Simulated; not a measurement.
Molecular dynamics, with input and output: C₂H₆FNSi (part 1 of 2)

C₂H₆FNSi, computed with RKS PBE-d3bjatm/def2-SVP.

The geometry comes from this level: PBE0-D4/def2-TZVP.

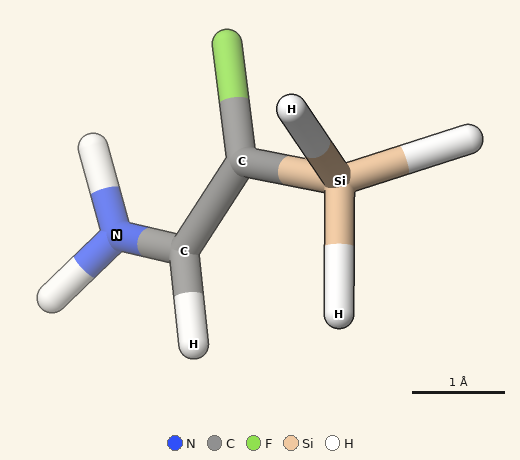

*The starting structure (stick view, seen at a tilt).*

**Key numbers**

| quantity | value |
| --- | --- |
| outcome | finished |
| mean temperature over the second half | 488 K |
| trajectory | 30 steps, 15 fs |
| ensemble | nvt_nose_hoover |
| temperature in the input | 1000 K |
| time step | 0.5 fs |
| potential energy (last step) | −14236.3648 eV |
| mean-field energy (last step) | −14236.1504 eV |
| dispersion energy (last step) | −0.2144 eV |
| SCF solution under orbital rotations (last step) | stable |
| largest force (length of the vector) (last step) | 2.653 eV/Å |
| dipole moment (last step) | 1.40 D |
| hardware | 4 threads of Arm Neoverse V2, 23 GiB of memory available, shared host |
| wall time | 27 s (CPU time 99 s) |
| peak memory | 0.47 GiB |

**Remarks**

So short a trajectory is not equilibrated. The mean temperature stays far from the 1000 K of the thermostat over the second half: the run isn't equilibrated.

**Input**
```yaml
crystal:
  periodic: [false, false, false]
  atoms:
    - {symbol: N, position_ang: [-1.559652, 1.554580, -0.236054]}
    - {symbol: C, position_ang: [-0.896034, 0.357912, -0.185786]}
    - {symbol: C, position_ang: [0.404035, 0.205509, 0.094189]}
    - {symbol: F, position_ang: [1.097645, 1.342835, 0.419625]}
    - {symbol: Si, position_ang: [1.349770, -1.383201, 0.074041]}
    - {symbol: H, position_ang: [-1.089589, 2.338018, 0.187139]}
    - {symbol: H, position_ang: [-2.552373, 1.533855, -0.084389]}
    - {symbol: H, position_ang: [-1.469943, -0.523361, -0.445890]}
    - {symbol: H, position_ang: [0.378179, -2.450415, -0.282107]}
    - {symbol: H, position_ang: [2.452966, -1.358262, -0.923526]}
    - {symbol: H, position_ang: [1.950397, -1.674471, 1.403359]}
basis:
  gaussian: {orbitals: def2-SVP}
hamiltonian: {xc: {name: PBE}, dispersion: d3bjatm}
md: {timestep: 0.5 fs, n_steps: 30, ensemble: nvt_nose_hoover, temperature: 1000, initial_velocities: maxwell_boltzmann, seed: 213}
```

Launched with:
```bash
dft run in.yaml --threads 4 --pin off --events-out ev --progress --plain --max-ram 10444MiB
```

**What the program printed**
```
Functional definition: PBE
  name "PBE"
  cite "Perdew, Burke & Ernzerhof, Phys. Rev. Lett. 77, 3865 (1996) doi:10.1103/PhysRevLett.77.3865"
  parent pbe
  parameter kappa = 0.804
  parameter beta = 0.06672455060314922
  exchange = pbe_x(kappa = kappa, mu = beta*pi^2/3)
  correlation = pbe_c(beta = beta)
1180 factors; their error is unknown
mean field evaluation 1: about -14229.0706 eV, gradient 5.7e1 eV
mean field evaluation 2: about -14213.2806 eV, gradient 9.5e1 eV
mean field evaluation 4: about -14236.4274 eV, gradient 1.2e1 eV
mean field evaluation 8: about -14236.8147 eV, gradient 2.0e-1 eV
mean field evaluation 16: about -14236.7304 eV, gradient 3.7e-4 eV
mean field -14236.73043230 eV, -523.1901933846 hartree, gradient 1.7e-5 eV, S^2 0.000000; 0 other end points of the search recorded, 0 dependent functions left out
the calculation of the forces begins
reference -14236.73046794 eV, -523.1901946944 hartree; 24, 24 occupied and 80, 80 virtual orbitals, 1180 factors
md step     0: t =     0.00 fs  T =  1000.0 K  F+E_penalty+E_count = -14236.94661447 eV  E_kin = 1.163340 eV  conserved = -14235.78327448 eV  (29 SCF iters)
these checks for a lower state are left out or cut short: starts, cluster_reference, orbital_swaps, neighbouring_geometries, increment
1180 factors; their error is unknown
mean field -14236.75072798 eV, -523.1909392371 hartree, gradient 2.7e-5 eV, S^2 0.000000; 0 other end points of the search recorded, 0 dependent functions left out
the calculation of the forces begins
reference -14236.75076400 eV, -523.1909405608 hartree; 24, 24 occupied and 80, 80 virtual orbitals, 1180 factors
md step     1: t =     0.50 fs  T =  1017.0 K  F+E_penalty+E_count = -14236.96639476 eV  E_kin = 1.183083 eV  conserved = -14235.78331208 eV  (31 SCF iters)
[... from here on the SCF iterations and repeated set-up lines of each step are left out, up to the last step ...]
md step     2: t =     1.00 fs  T =   979.0 K  F+E_penalty+E_count = -14236.92108885 eV  E_kin = 1.138854 eV  conserved = -14235.78223380 eV  (32 SCF iters)
md step     3: t =     1.50 fs  T =   898.7 K  F+E_penalty+E_count = -14236.82609601 eV  E_kin = 1.045447 eV  conserved = -14235.78064883 eV  (32 SCF iters)
md step     4: t =     2.00 fs  T =   796.3 K  F+E_penalty+E_count = -14236.70544523 eV  E_kin = 0.926384 eV  conserved = -14235.77906675 eV  (33 SCF iters)
md step     5: t =     2.50 fs  T =   692.8 K  F+E_penalty+E_count = -14236.58378012 eV  E_kin = 0.806004 eV  conserved = -14235.77779528 eV  (33 SCF iters)
md step     6: t =     3.00 fs  T =   605.4 K  F+E_penalty+E_count = -14236.48123434 eV  E_kin = 0.704300 eV  conserved = -14235.77697703 eV  (33 SCF iters)
md step     7: t =     3.50 fs  T =   545.2 K  F+E_penalty+E_count = -14236.41085895 eV  E_kin = 0.634273 eV  conserved = -14235.77666242 eV  (33 SCF iters)
md step     8: t =     4.00 fs  T =   516.5 K  F+E_penalty+E_count = -14236.37762490 eV  E_kin = 0.600890 eV  conserved = -14235.77685733 eV  (33 SCF iters)
md step     9: t =     4.50 fs  T =   516.6 K  F+E_penalty+E_count = -14236.37828738 eV  E_kin = 0.600932 eV  conserved = -14235.77753638 eV  (33 SCF iters)
md step    10: t =     5.00 fs  T =   536.0 K  F+E_penalty+E_count = -14236.40193167 eV  E_kin = 0.623573 eV  conserved = -14235.77861423 eV  (33 SCF iters)
md step    11: t =     5.50 fs  T =   560.5 K  F+E_penalty+E_count = -14236.43160127 eV  E_kin = 0.652057 eV  conserved = -14235.77989189 eV  (33 SCF iters)
md step    12: t =     6.00 fs  T =   573.6 K  F+E_penalty+E_count = -14236.44778545 eV  E_kin = 0.667243 eV  conserved = -14235.78100018 eV  (33 SCF iters)
md step    13: t =     6.50 fs  T =   561.8 K  F+E_penalty+E_count = -14236.43442312 eV  E_kin = 0.653581 eV  conserved = -14235.78142378 eV  (33 SCF iters)
md step    14: t =     7.00 fs  T =   521.6 K  F+E_penalty+E_count = -14236.38678755 eV  E_kin = 0.606795 eV  conserved = -14235.78070723 eV  (33 SCF iters)
md step    15: t =     7.50 fs  T =   464.0 K  F+E_penalty+E_count = -14236.31786252 eV  E_kin = 0.539836 eV  conserved = -14235.77887504 eV  (33 SCF iters)
md step    16: t =     8.00 fs  T =   413.7 K  F+E_penalty+E_count = -14236.25705750 eV  E_kin = 0.481267 eV  conserved = -14235.77677220 eV  (33 SCF iters)
md step    17: t =     8.50 fs  T =   397.3 K  F+E_penalty+E_count = -14236.23689110 eV  E_kin = 0.462245 eV  conserved = -14235.77576583 eV  (31 SCF iters)
md step    18: t =     9.00 fs  T =   427.5 K  F+E_penalty+E_count = -14236.27272402 eV  E_kin = 0.497308 eV  conserved = -14235.77668948 eV  (33 SCF iters)
md step    19: t =     9.50 fs  T =   492.7 K  F+E_penalty+E_count = -14236.35072301 eV  E_kin = 0.573165 eV  conserved = -14235.77901814 eV  (33 SCF iters)
md step    20: t =    10.00 fs  T =   563.8 K  F+E_penalty+E_count = -14236.43547368 eV  E_kin = 0.655863 eV  conserved = -14235.78130175 eV  (33 SCF iters)
md step    21: t =    10.50 fs  T =   610.9 K  F+E_penalty+E_count = -14236.49115236 eV  E_kin = 0.710730 eV  conserved = -14235.78238418 eV  (33 SCF iters)
md step    22: t =    11.00 fs  T =   618.4 K  F+E_penalty+E_count = -14236.49917090 eV  E_kin = 0.719375 eV  conserved = -14235.78205591 eV  (33 SCF iters)
md step    23: t =    11.50 fs  T =   588.0 K  F+E_penalty+E_count = -14236.46231467 eV  E_kin = 0.684074 eV  conserved = -14235.78080698 eV  (32 SCF iters)
md step    24: t =    12.00 fs  T =   534.4 K  F+E_penalty+E_count = -14236.39814787 eV  E_kin = 0.621729 eV  conserved = -14235.77928408 eV  (32 SCF iters)
md step    25: t =    12.50 fs  T =   476.7 K  F+E_penalty+E_count = -14236.32936546 eV  E_kin = 0.554548 eV  conserved = -14235.77796508 eV  (32 SCF iters)
md step    26: t =    13.00 fs  T =   432.0 K  F+E_penalty+E_count = -14236.27619441 eV  E_kin = 0.502509 eV  conserved = -14235.77710129 eV  (33 SCF iters)
md step    27: t =    13.50 fs  T =   411.8 K  F+E_penalty+E_count = -14236.25211646 eV  E_kin = 0.479017 eV  conserved = -14235.77677819 eV  (33 SCF iters)
md step    28: t =    14.00 fs  T =   420.5 K  F+E_penalty+E_count = -14236.26222847 eV  E_kin = 0.489196 eV  conserved = -14235.77698498 eV  (33 SCF iters)
md step    29: t =    14.50 fs  T =   455.5 K  F+E_penalty+E_count = -14236.30326611 eV  E_kin = 0.529870 eV  conserved = -14235.77765143 eV  (33 SCF iters)
these checks for a lower state are left out or cut short: starts, cluster_reference, orbital_swaps, neighbouring_geometries, increment
1180 factors; their error is unknown
mean field -14236.15034957 eV, -523.1688757376 hartree, gradient 9.3e-6 eV, S^2 0.000000; 0 other end points of the search recorded, 0 dependent functions left out
the calculation of the forces begins
reference -14236.15038551 eV, -523.1688770581 hartree; 24, 24 occupied and 80, 80 virtual orbitals, 1180 factors
1180 factors; their error is unknown
mean field evaluation 256: about -14234.8338 eV, gradient 2.2e1 eV
mean field -14236.15034957 eV, -523.1688757376 hartree, gradient 2.3e-5 eV, S^2 0.000000; 1 other end points of the search recorded, 0 dependent functions left out
the calculation of the forces begins
reference -14236.15038551 eV, -523.1688770581 hartree; 24, 24 occupied and 80, 80 virtual orbitals, 1180 factors
md step    30: t =    15.00 fs  T =   507.7 K  F+E_penalty+E_count = -14236.36473109 eV  E_kin = 0.590686 eV  conserved = -14235.77864963 eV  (32 SCF iters)
```

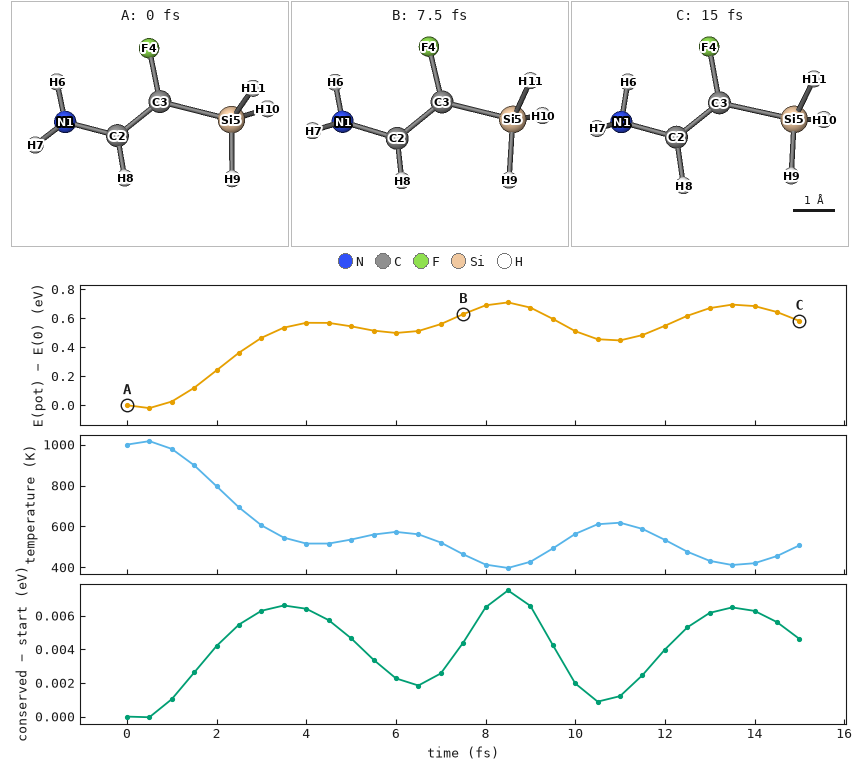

*Frames of the molecular dynamics (ball-and-stick, seen at a tilt) above the curves, on which the letters mark them.*

The trajectory kept here has 31 frames over 15 fs. The temperature starts at 1000 K, ranges from 397 to 1017 K and averages 488 K over the second half. The potential energy ends 0.582 eV above its first value. The conserved quantity stays within 0.0075 eV. After an unweighted best fit of the last frame on the first, the root-mean-square displacement is 0.24 Å, and H7 has moved furthest (0.46 Å).

```
Total energy: -14236.36476702 eV, -523.1767554334 hartree
Atom 0 at    -1.633733     1.619244    -0.260320 Å, force     0.968408    -1.498091     0.584724 eV/Å
Atom 1 at    -0.936442     0.354820    -0.230271 Å, force    -2.181610    -0.861057    -1.240904 eV/Å
Atom 2 at     0.380100     0.207017     0.047592 Å, force     0.986280     0.051658     0.553305 eV/Å
Atom 3 at     1.105884     1.356663     0.472740 Å, force    -0.814323    -0.920986    -0.461209 eV/Å
Atom 4 at     1.398411    -1.425824     0.087750 Å, force    -1.188171     1.376550    -0.302942 eV/Å
Atom 5 at    -0.826165     2.270843    -0.118043 Å, force    -1.218354     0.299855     0.558553 eV/Å
Atom 6 at    -2.388979     1.585932     0.490918 Å, force     1.141582     0.627454    -0.912985 eV/Å
Atom 7 at    -1.578793    -0.575922    -0.655467 Å, force     1.490898     1.754645     1.182679 eV/Å
Atom 8 at     0.358192    -2.462636    -0.080336 Å, force    -0.166802    -0.502518     0.111707 eV/Å
Atom 9 at     2.249524    -1.433311    -1.102865 Å, force     0.694539    -0.157778    -0.427787 eV/Å
Atom 10 at     2.141438    -1.472297     1.359823 Å, force     0.287553    -0.169732     0.354859 eV/Å
Dipole moment:    -0.194745    -0.127168     0.176660 e Å
```

**Trajectory as extended XYZ (Å, eV, eV/Å), 19 of the 31 frames kept, from step=0 to step=30**
```
11
Properties=species:S:1:pos:R:3:forces:R:3 step=0 time_fs=0.0 energy=-14236.94661 temperature=1000.0
N    -1.5597    1.5546   -0.2361    0.0785  -0.1441  -0.3551
C    -0.8960    0.3579   -0.1858   -0.7599   0.1976  -0.1436
C     0.4040    0.2055    0.0942    0.8779  -0.0974   0.1851
F     1.0976    1.3428    0.4196    0.2735   0.3359   0.1223
Si    1.3498   -1.3832    0.0740    0.0048   0.0355   0.0022
H    -1.0896    2.3380    0.1871    0.3408   0.5184   0.2643
H    -2.5524    1.5339   -0.0844   -0.6734   0.0215   0.0826
H    -1.4699   -0.5234   -0.4459   -0.3612  -0.4953  -0.1534
H     0.3782   -2.4504   -0.2821   -0.1949  -0.2637  -0.0783
H     2.4530   -1.3583   -0.9235    0.2631  -0.0214  -0.2184
H     1.9504   -1.6745    1.4034    0.1509  -0.0870   0.2923
11
Properties=species:S:1:pos:R:3:forces:R:3 step=2 time_fs=1.0 energy=-14236.92109 temperature=979.0
N    -1.5622    1.5582   -0.2398   -1.1663   0.7143   0.3280
C    -0.9002    0.3540   -0.1894   -1.3036  -0.9049  -0.3963
C     0.4110    0.1979    0.0912    0.2267   0.3351   0.1132
F     1.0995    1.3467    0.4238    0.1274   0.0369   0.0643
Si    1.3529   -1.3857    0.0765    0.0167  -0.2114  -0.2960
H    -1.1021    2.3776    0.1802    0.2051  -0.3858  -0.1308
H    -2.5831    1.5821   -0.0170    0.9200  -0.3079  -0.3092
H    -1.5123   -0.5618   -0.4889    0.6545   0.9484   0.3680
H     0.3530   -2.4569   -0.2852    0.0972  -0.0119   0.0611
H     2.4369   -1.3456   -0.9691    0.0837  -0.0948   0.0741
H     1.9572   -1.6458    1.4184    0.1384  -0.1180   0.1235
11
Properties=species:S:1:pos:R:3:forces:R:3 step=3 time_fs=1.5 energy=-14236.82610 temperature=898.7
N    -1.5638    1.5601   -0.2416   -1.6162   1.1072   0.6562
C    -0.9027    0.3518   -0.1913   -1.4063  -1.2153  -0.4659
C     0.4145    0.1942    0.0897   -0.1079   0.5498   0.0767
F     1.1005    1.3486    0.4260    0.0566  -0.1088   0.0346
Si    1.3545   -1.3870    0.0776    0.0353  -0.3266  -0.4304
H    -1.1076    2.3966    0.1766    0.1568  -0.7903  -0.2997
H    -2.5961    1.6053    0.0158    1.5146  -0.4859  -0.5207
H    -1.5317   -0.5784   -0.5093    1.0101   1.4299   0.5730
H     0.3406   -2.4603   -0.2866    0.2351   0.1033   0.1257
H     2.4293   -1.3396   -0.9918   -0.0024  -0.1316   0.2235
H     1.9611   -1.6319    1.4264    0.1243  -0.1317   0.0270
11
Properties=species:S:1:pos:R:3:forces:R:3 step=5 time_fs=2.5 energy=-14236.58378 temperature=692.8
N    -1.5677    1.5646   -0.2448   -2.0953   1.6207   1.1498
C    -0.9085    0.3467   -0.1954   -1.3268  -1.4096  -0.4997
C     0.4215    0.1871    0.0868   -0.7705   0.9665   0.0070
F     1.1025    1.3525    0.4302   -0.0823  -0.3900  -0.0279
Si    1.3576   -1.3896    0.0799    0.0854  -0.5142  -0.6525
H    -1.1174    2.4280    0.1667    0.1528  -1.3634  -0.5236
H    -2.6102    1.6478    0.0772    2.1809  -0.8125  -0.8799
H    -1.5626   -0.6005   -0.5458    1.4410   1.9718   0.8597
H     0.3177   -2.4662   -0.2883    0.4718   0.2913   0.2365
H     2.4138   -1.3286   -1.0352   -0.1449  -0.2017   0.5010
H     1.9698   -1.6050    1.4425    0.0878  -0.1588  -0.1705
```
